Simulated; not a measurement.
## MgSe (charge −0.2): single-point calculation

System: MgSe (2 atoms in the cell, total charge −0.2).
Method: DFT PBE, scalar-relativistic, plane waves, PAW, no spin polarisation.

The structure derives from a Materials Project entry. Figures and captions count atoms from 1; the log counts them from 0 in places.

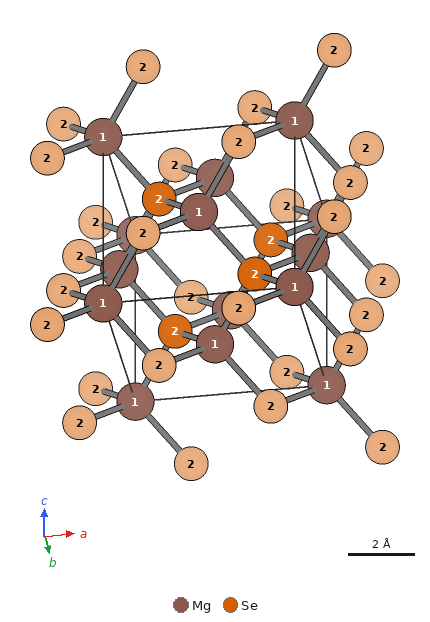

The input geometry (ball-and-stick view of the cell 4 times as large as that of the calculation, set on its symmetry axes, seen at an oblique angle; neighbours outside the cell are drawn fainter; atoms are numbered from 1 in the order of the input).

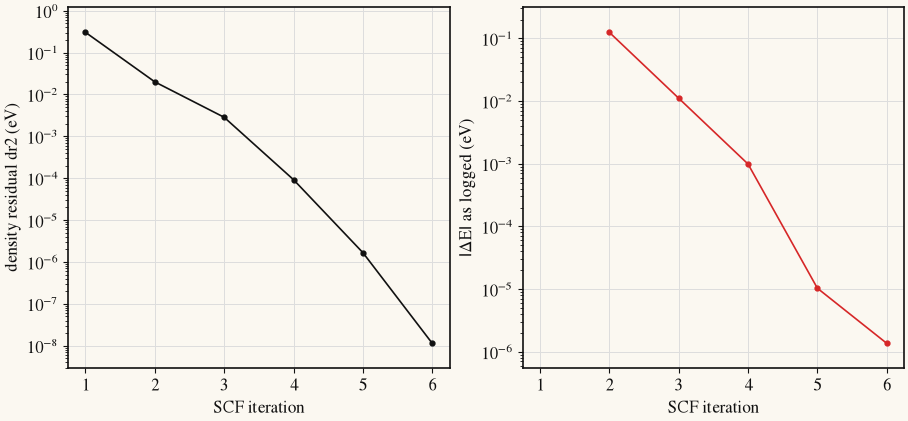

Convergence of the self-consistent field: density residual dr2 and size of the energy change against the SCF iteration. The residual falls at every step.

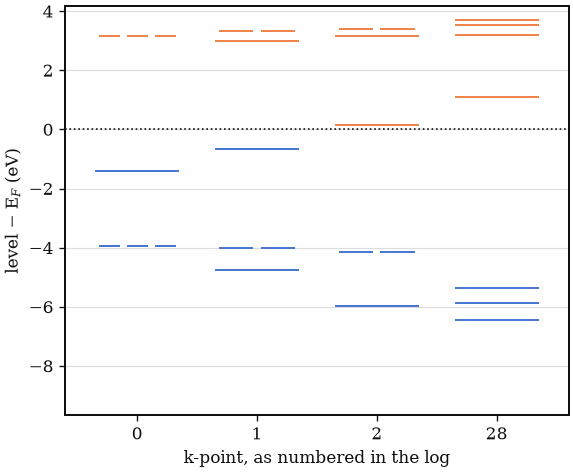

Kohn–Sham levels near the Fermi level (dotted) at the few k-points that the log prints; levels within 0.02 eV of each other stand side by side. The system is metallic on the full mesh.

The input and output of the run follow.

Input
```yaml
crystal:
  lattice:
    - [0.0, 2.9689276942, 2.9689276942]
    - [2.9689276942, 0.0, 2.9689276942]
    - [2.9689276942, 2.9689276942, 0.0]
  atoms:
    - { symbol: Mg, position: [0.0, 0.0, 0.0] }
    - { symbol: Se, position: [0.25, 0.25, 0.25] }
total_charge: -0.2
basis:
  ecutwfc: 420
  fft_grid_basis: typed
kpoints:
  mp_grid: { grid: [8, 8, 8] }
hamiltonian:
  xc: pbe
  pseudopotentials: { kind: paw }
scf:
  occupations: { method: gaussian, width: 0.05 }
output:
  forces: true
  stress: true
  eigenvalues: true
  bader: true
  write_density: true
  volumetric_format: npy
```

Launched with:
```bash
dft run input.yaml --threads 1 --pin off --max-ram 2560MiB --backend cpu --events-out ev --progress --plain --runs-dir out
```

The program's output
```
Engine: dft, aarch64-unknown-linux-gnu
Pseudopotentials: kind: paw
Pseudopotential: Mg, paw, valence charge 10, recommended cutoff 420 eV (normal), Mg.paw
Pseudopotential: Se, paw, valence charge 16, recommended cutoff 420 eV (normal), Se.paw
Functional definition: PBE
  parameter kappa = 0.804
  parameter beta = 0.06672455060314922
  exchange = pbe_x(kappa = kappa, mu = beta*pi^2/3)
  correlation = pbe_c(beta = beta)
Crystal: 2 atoms, lattice volume = 52.339 Å³
Basis set: ecut = 420 eV, 965 PW (Γ), exchange–correlation on 60×60×60 points (8 copies of the dense FFT grid, shifted against one another)
Bands: 18, of which v1, the nominal top of the filled ones, is band 13 counted from 1 (12 counted from 0)
Symmetry: 24 space group operations
Space group: F-43m (ITA 216), of the structure as read, at distance tolerance 3.7e-5 Å
k-points: 29 of 512 (time reversal used)
Non-local potential: Mg, projectors of the file, l = 0: 3, l = 1: 2, l = 2: 1
Non-local potential: Se, projectors of the file, l = 0: 2, l = 1: 2, l = 2: 3, l = 3: 1
PAW form: soft (Blöchl's): semilocal exchange-correlation on the pseudo side does not see the compensation charge
PAW one-centre angular grid: Mg, 110 points (default); XC on 64 Gauss nodes
PAW one-centre angular grid: Se, 590 points (default); XC on 64 Gauss nodes
Initial density: superposition of atomic densities (neutral atoms scaled as one to the charged cell's electrons: chi_scale 0, normalization atom), corrected by the library's trained network
Initial wavefunctions: pseudopotential atomic-orbital guess
Functional: x = pbe(κ = 0.804, μ = 0.2195149727645171), c = pbe(β = 0.06672455060314922)
SCF iter   1: F=—  HF=-7393.961542 eV  |F-HF|=—  |Δ(HF+E_count)|=         —  Δρ=2.16e-2  dr2=3.05e-1  ethr=1.77e-3  ⟨swp⟩=6.0  Hψ=2507  notcnv=0
preconditioner: auto → none  [insulator: Δε(μ)=0.278 eV  Ē_g=11.036 eV  σ=0.050 eV  W_gap=0.73  n_scr=14 (ndim 8)  ℏωp=14.7 eV  f_vac=0.119  D(μ)=0.44/eV (n_scr^D=0)  ε∞_Penn≈2.8]
SCF iter   2: F=—  HF=-7393.836429 eV  |F-HF|=—  |Δ(HF+E_count)|=   1.25e-1  Δρ=8.29e-3  dr2=2.00e-2  ethr=1.16e-3  ⟨swp⟩=2.2  Hψ=968  notcnv=0  defer=20
SCF iter   3: F=—  HF=-7393.825353 eV  |F-HF|=—  |Δ(HF+E_count)|=   1.11e-2  Δρ=3.01e-3  dr2=2.85e-3  ethr=7.64e-5  ⟨swp⟩=2.0  Hψ=975  notcnv=0  defer=20
SCF iter   4: F=—  HF=-7393.824365 eV  |F-HF|=—  |Δ(HF+E_count)|=   9.88e-4  Δρ=6.61e-4  dr2=9.23e-5  ethr=1.09e-5  ⟨swp⟩=3.0  Hψ=911  notcnv=0  defer=20
SCF iter   5: F=—  HF=-7393.824376 eV  |F-HF|=—  |Δ(HF+E_count)|=   1.03e-5  Δρ=4.90e-5  dr2=1.67e-6  ethr=3.52e-7  ⟨swp⟩=2.0  Hψ=865  notcnv=0  defer=20
SCF iter   6: F=-7393.824377 eV  HF=-7393.824377 eV  |F-HF|=6.86e-10  |Δ(HF+E_count)|=   1.36e-6  Δρ=4.20e-6  dr2=1.14e-8  ethr=3.82e-10  ⟨swp⟩=9.0  Hψ=2682  notcnv=0
SCF 1 converged in 6 iterations: F = -7393.824377 eV  dr2 = 1.14e-8
  greatest PAW one-centre occupation: 1.000 electrons in one spin orbital (limit 2), on the Mg atom at site 0 (counted from 0), in its partial waves of l = 0
SCF converged after 6 iterations
Free energy (F): -7393.824377 eV
Harris-Foulkes:  -7393.824377 eV  (|F-HF|=6.86e-10)
Internal energy: -7393.823832 eV  (E = F + TS)
E sigma→0 (E₀):  -7393.824105 eV
Entropy (-TS):   -0.000545 eV (-0.272 meV/atom)
Fermi energy:    8.062995 eV
--- Per-component energies (eV) ---
  E_band       = -772.553975
  E_kinetic    = 197.652524
  E_local      = -4400.085343  (includes V_loc(G=0)·N_el)
  E_nonlocal   = -501.208766
  E_hartree    = 1938.643463
  E_xc         = -135.703910
  E_vxc        = -138.848150  (∫ρ·V_xc dr)
  E_paw        = -2202.859295  (= ΣΔE_a)
  E_vpaw       = 192.646548  (= ΣTr[D̂ρ^β])
  E_aug_tail   = -0.000577  (compensation charges beyond the density's cutoff)
  E_ewald      = -2290.261928
  E_smearing   = -0.000545  (= −TS)
  E_closure    = -0.000000  (closes the sum)
  E_deformation_potential = -2.200532  (in the stress; not in F)
  Σ components = -7393.824377   (vs F -7393.824377, Δ=0.00e0)
--- Forces (eV/Å), atoms counted from 1 ---
  atom   1  Mg     0.00000000    -0.00000000     0.00000000
  atom   2  Se    -0.00000000     0.00000000    -0.00000000
  max |Σ_I F_I| component: 1.27e-16 eV/Å
--- Stress (GPa, compression-positive) ---
        1.010729      -0.000000      -0.000000
       -0.000000       1.010729       0.000000
       -0.000000       0.000000       1.010729
  P = ⅓ Tr σ = 1.0107 GPa (10.107 kbar)
--- Band table (eV; the first three rows and the last of 29) ---
  k-point 0: bands = ["-70.1973", "-41.4015", "-41.4015", "-41.4015", "-41.3963", "-41.3963", "-36.9494", "-36.9494", "-36.9494", "-7.5239", "4.1030", "4.1030", "4.1030", "6.6486", "11.2170", "11.2170", "11.2171", "14.4084"]
  k-point 1: bands = ["-70.1973", "-41.4014", "-41.4014", "-41.4014", "-41.3963", "-41.3963", "-36.9497", "-36.9495", "-36.9495", "-7.4496", "3.3139", "4.0427", "4.0427", "7.4027", "11.0400", "11.3914", "11.3914", "13.8383"]
  k-point 2: bands = ["-70.1973", "-41.4014", "-41.4014", "-41.4013", "-41.3963", "-41.3963", "-36.9503", "-36.9496", "-36.9496", "-7.2587", "2.1017", "3.9077", "3.9077", "8.2224", "11.2096", "11.4629", "11.4629", "13.8166"]
  k-point 28: bands = ["-70.1973", "-41.4013", "-41.4012", "-41.4011", "-41.3963", "-41.3963", "-36.9510", "-36.9504", "-36.9502", "-6.7628", "1.6138", "2.2036", "2.6818", "9.1590", "11.2554", "11.5998", "11.7664", "15.5929"]
--- Bader charges: 2 sites ---
  site symbol  charge [e]  shift [e]
     0     Mg      1.5610     0.0011
     1     Se     -1.7610     0.0011
  estimated error of the sums over rays = 2.3e-4 e
```

Key numbers

```tsv
quantity	value
outcome	converged
space group (tolerance 0.01 Å)	F-43m (216)
electrons treated	26.200
free energy	−7393.8244 eV
Fermi energy	8.063 eV
gap on the k-point mesh	none (metallic)
pressure	1.01 GPa
largest force (length of the vector)	under 0.001 eV/Å
hardware	1 thread of Arm Neoverse V2, 112 GiB of memory available, shared host
wall time	15 s
peak memory	0.3 GiB
```
